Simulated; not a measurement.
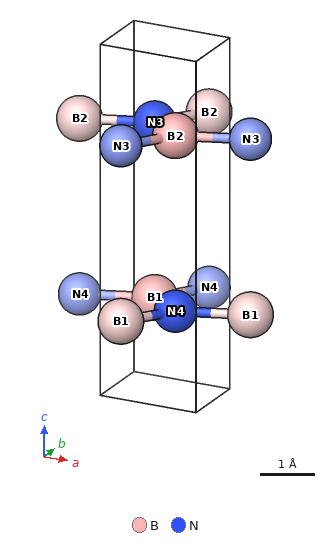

Figure 1. The structure (ball-and-stick view of the cell of the calculation, seen slightly off an axis; neighbours outside the cell are drawn fainter; atoms are numbered from 1 in the order of the input). Near neighbours in the crystal (not all of them lie inside the picture): B has 3 N at 1.44 Å; N has 3 B at 1.44 Å.

## Run report: BN, single-point calculation

System: BN (P6₃/mmc, 4 atoms in the cell).
Method: DFT, PBEsol, all-electron LAPW, scalar-relativistic; levels and slopes on a fine mesh, independent-particle optical spectra, no spin polarisation (unnamed code).

The structure derives from an entry of the Crystallography Open Database. It belongs to a series of runs on one base structure; here: unnamed-code LAPW in place of Elk. Figures and captions count atoms from 1; the log counts them from 0 in places.

### Input
```yaml
crystal:
  lattice:
    - [2.49824000002, 0.0, 0.0]
    - [-1.24912000001, 2.16353930477, 0.0]
    - [0.0, 0.0, 6.6357]
  atoms:
    - { symbol: B, position: [0.333333333333, 0.666666666667, 0.25] }
    - { symbol: B, position: [0.666666666667, 0.333333333333, 0.75] }
    - { symbol: "N", position: [0.333333333333, 0.666666666667, 0.75] }
    - { symbol: "N", position: [0.666666666667, 0.333333333333, 0.25] }
kpoints:
  mp_grid: { grid: [10, 10, 4] }
scf:
  occupations: { method: fixed }
hamiltonian:
  xc: pbesol
  pseudopotentials: { kind: all_electron, lapw: { basis_error: 0.001 } }
output:
  forces: true
  stress: true
  eigenvalues: true
  eigenstates:
    nscf_kmesh: { grid: [12, 12, 4] }
    de_dk: true
    e_range: [-9, 14.13523]
  optics:
    e_range: [0, 25]
    de: 0.2
    sigma: 0.15
    bands: { spectra_wanted_up_to: 25 }
    nscf_kmesh: { grid: [12, 12, 4] }
checkpoint:
  write: ck
  write_wavefunctions: false
```

Run on 1 thread of Arm Neoverse V2, 24 GiB of memory available, shared host.

Launch command:
```bash
dft run input.yaml --threads 1 --pin off --max-ram 3072MiB --backend cpu --events-out ev --progress --plain --runs-dir out
```

### Log
```
LAPW: plane waves up to 11.754 Å⁻¹, error target 1.0e-3 eV per atom; small_component_spin mean_spin; B in spheres of 0.681 Å, 5 of its electrons in bands, Dirac shells []; N in spheres of 0.761 Å, 7 of its electrons in bands, Dirac shells [] (how accurate: hamiltonian.pseudopotentials.lapw.basis_error, Limitations)
Engine: dft, aarch64-unknown-linux-gnu
Pseudopotentials: kind: all_electron
Pseudopotential: B, LAPW, valence charge 5, lapw/all_electron/scalar/gaussian/B, Koelling and Harmon's equation, gaussian nucleus
Pseudopotential: N, LAPW, valence charge 7, lapw/all_electron/scalar/gaussian/N, Koelling and Harmon's equation, gaussian nucleus
Functional definition: PBEsol
  exchange = pbesol_x
  correlation = pbesol_c
davidson cushion auto → on  (no smearing: the cushion is to keep the highest requested band from converging to the state above it; pin scf.eigensolver.cushion to override)
Crystal: 4 atoms, lattice volume = 35.866 Å³
Basis set: ecut = 526.3447450812188 eV, 997 PW (Γ), exchange–correlation at level 2
Bands: 16, of which v1, the nominal top of the filled ones, is band 12 counted from 1 (11 counted from 0)
Symmetry: 24 space group operations
Space group: P63/mmc (ITA 194), of the structure as read, at distance tolerance 3.3e-5 Å
k-points: 42 of 400
Non-local potential: B, projectors of the file, none
Non-local potential: N, projectors of the file, none
Initial density: superposition of atomic densities (chi_scale 0.1, normalization cell, long waves kept (reshape's long-wave potential 0.00 eV rms))
Initial wavefunctions: plane waves of lowest kinetic energy (no species holds an atomic orbital)
Functional: x = pbesol(κ = 0.804, μ = 0.12345679012345678), c = pbesol(β = 0.046)
iter 1 solved again at ethr=3.48e-2 eV; its pass at ethr=1.00e-1 eV (dr2=8.36e0 eV) is discarded
SCF iter   1: F=—  HF=-4323.959296 eV  |F-HF|=—  |Δ(HF+E_count)|=         —  Δρ=1.54e-1  dr2=8.37e0  ethr=3.48e-2  ⟨swp⟩=2.2  Hψ=4813  notcnv=0
preconditioner: auto → none  [insulator: Δε(μ)=6.120 eV  Ē_g=17.244 eV  n_scr=4 (ndim 8)  ℏωp=24.8 eV  f_vac=0.000  ε∞_Penn≈3.1]
iter 2 solved again at ethr=2.92e-3 eV; its pass at ethr=3.48e-2 eV (dr2=7.02e-1 eV) is discarded
SCF iter   2: F=—  HF=-4320.764252 eV  |F-HF|=—  |Δ(HF+E_count)|=    3.20e0  Δρ=5.75e-2  dr2=7.04e-1  ethr=2.92e-3  ⟨swp⟩=2.1  Hψ=3662  notcnv=0  defer=2
SCF iter   3: F=—  HF=-4320.429014 eV  |F-HF|=—  |Δ(HF+E_count)|=   3.35e-1  Δρ=2.23e-2  dr2=1.19e-1  ethr=2.92e-3  ⟨swp⟩=3.0  Hψ=1958  notcnv=0  defer=1
SCF iter   4: F=—  HF=-4320.397841 eV  |F-HF|=—  |Δ(HF+E_count)|=         —  Δρ=5.10e-3  dr2=5.10e-3  ethr=4.96e-4  ⟨swp⟩=3.0  Hψ=2067  notcnv=0  defer=1
the basis was enlarged: its passes take 96.7 KiB over the memory plan, 1 of 1 planned eigensolver slots
SCF iter   5: F=—  HF=-4320.397584 eV  |F-HF|=—  |Δ(HF+E_count)|=   2.57e-4  Δρ=5.53e-4  dr2=4.84e-5  ethr=2.12e-5  ⟨swp⟩=3.0  Hψ=2028  notcnv=0
SCF iter   6: F=—  HF=-4320.397599 eV  |F-HF|=—  |Δ(HF+E_count)|=   1.52e-5  Δρ=4.03e-5  dr2=2.42e-7  ethr=2.02e-7  ⟨swp⟩=3.1  Hψ=1980  notcnv=0
SCF iter   7: F=—  HF=-4320.397599 eV  |F-HF|=—  |Δ(HF+E_count)|=   2.48e-7  Δρ=1.91e-6  dr2=6.70e-10  ethr=1.01e-9  ⟨swp⟩=3.3  Hψ=2129  notcnv=0
SCF iter   8: F=-4320.397599 eV  HF=-4320.397599 eV  |F-HF|=9.09e-13  |Δ(HF+E_count)|=  4.00e-10  Δρ=1.08e-7  dr2=3.64e-12  ethr=4.49e-12 (applied; sched 2.79e-12)  ⟨swp⟩=3.7  Hψ=2187  notcnv=0
SCF 1 converged in 8 iterations: F = -4320.397599 eV  dr2 = 3.64e-12
```

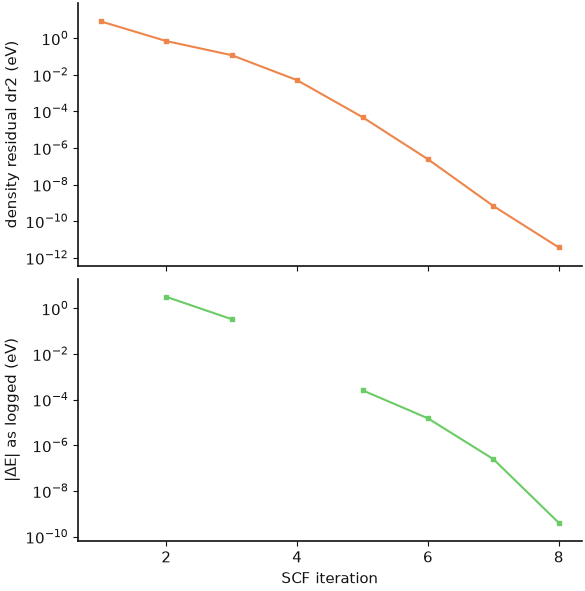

Figure 2. Convergence of the self-consistent field: density residual dr2 and size of the energy change against the SCF iteration. The residual falls at every step.

```
NSCF: frozen V_eff on 57 k-points
NSCF: frozen V_eff on 57 k-points
SCF converged after 8 iterations
Free energy (F): -4320.397599 eV
Harris-Foulkes:  -4320.397599 eV  (|F-HF|=9.09e-13)
Internal energy: -4320.397599 eV  (E = F + TS)
E sigma→0 (E₀):  -4320.397599 eV
Fermi energy:    4.938602 eV
--- Per-component energies (eV) ---
  E_band       = -2169.861242
  E_kinetic    = 4305.611195
  E_xc         = -580.741113
  E_electrostatic = -8045.267681  (all electrons and nuclei)
  E_smearing   = -0.000000  (= −TS)
  E_closure    = 0.000000  (closes the sum)
  E_atoms      = -4283.694674  (free atoms, spherical and without spin; not in F)
  Σ components = -4320.397599   (vs F -4320.397599, Δ=0.00e0)
  Basis errors (estimates in eV, not in F): energy 6.2e-4 per atom: plane waves 5.9e-4 (3.8e-4 summed), levels above the bands 0.0e0, relativity 1.5e-8, radial functions 2.9e-5, core shells 0.0e0; eigenvalues (radial functions only) 3.6e-6; not estimated: angular momenta, meshes, grids; target (lapw.basis_error) 1.0e-3; muffin-tin radii B 0.681 Å, N 0.761 Å
--- Forces (eV/Å), atoms counted from 1 ---
  atom   1  B      0.00000000    -0.00000000     0.00000000
  atom   2  B      0.00000000     0.00000000     0.00000000
  atom   3  N      0.00000000    -0.00000000     0.00000000
  atom   4  N     -0.00000000     0.00000000     0.00000000
  max |Σ_I F_I| component: 3.70e-17 eV/Å
--- Stress (GPa, compression-positive) ---
        2.718739       0.000000       0.000000
       -0.000000       2.718739       0.000000
        0.000000       0.000000       0.956395
  P = ⅓ Tr σ = 2.1313 GPa (21.313 kbar)
--- Band table (eV; the first three rows and the last of 42) ---
  k-point 0: bands = ["-367.9028", "-367.9028", "-165.6367", "-165.6367", "-12.9057", "-12.6013", "-1.4325", "0.7489", "3.5907", "3.5907", "3.6280", "3.6280", "9.9579", "15.1039", "16.4612", "16.4612"]
  k-point 1: bands = ["-367.9028", "-367.9028", "-165.6367", "-165.6367", "-12.8636", "-12.6485", "-1.1679", "0.3516", "3.5961", "3.5961", "3.6225", "3.6225", "10.6737", "14.2022", "16.4792", "16.4792"]
  k-point 2: bands = ["-367.9028", "-367.9028", "-165.6367", "-165.6367", "-12.7586", "-12.7586", "-0.4699", "-0.4699", "3.6093", "3.6093", "3.6093", "3.6093", "12.3729", "12.3729", "16.5234", "16.5234"]
  k-point 41: bands = ["-367.9028", "-367.9028", "-165.6365", "-165.6365", "-9.1355", "-9.1355", "-3.1451", "-3.1451", "-1.9252", "-1.9252", "4.6990", "4.6990", "9.6485", "9.6485", "16.8099", "16.8099"]
--- Fermi surface from the table of eigenstates not read: on its mesh, or on one of the eight of every second point, the electrons fill whole bands (an insulator's do; a metal wants a denser output.eigenstates.nscf_kmesh) ---
```

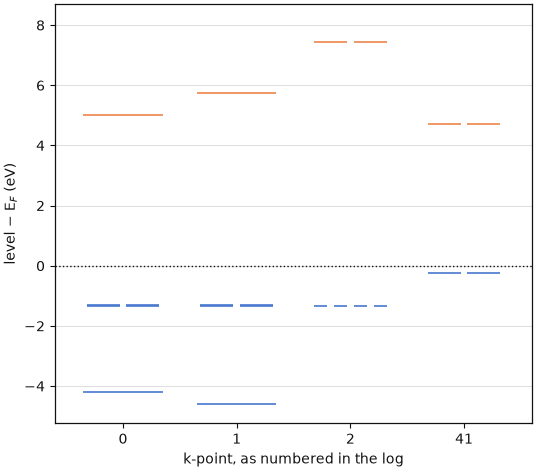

Figure 3. Kohn–Sham levels near the Fermi level (dotted) at the few k-points that the log prints; levels within 0.02 eV of each other stand side by side. Among these points the highest filled and lowest empty levels are 4.95 eV apart; the gap on the full mesh, 4.14 eV, has an edge at a point that isn't printed.

### Summary

| quantity | value |
| --- | --- |
| outcome | converged |
| space group (tolerance 0.01 Å) | P6₃/mmc (194) |
| electrons in bands (core shells apart) | 24 |
| free energy | −4320.3976 eV |
| Fermi energy | 4.939 eV |
| gap on the k-point mesh | 4.14 eV |
| pressure | 2.13 GPa |
| largest force (length of the vector) | under 0.001 eV/Å |
| wall time | 55 s |
| peak memory | 0.39 GiB |
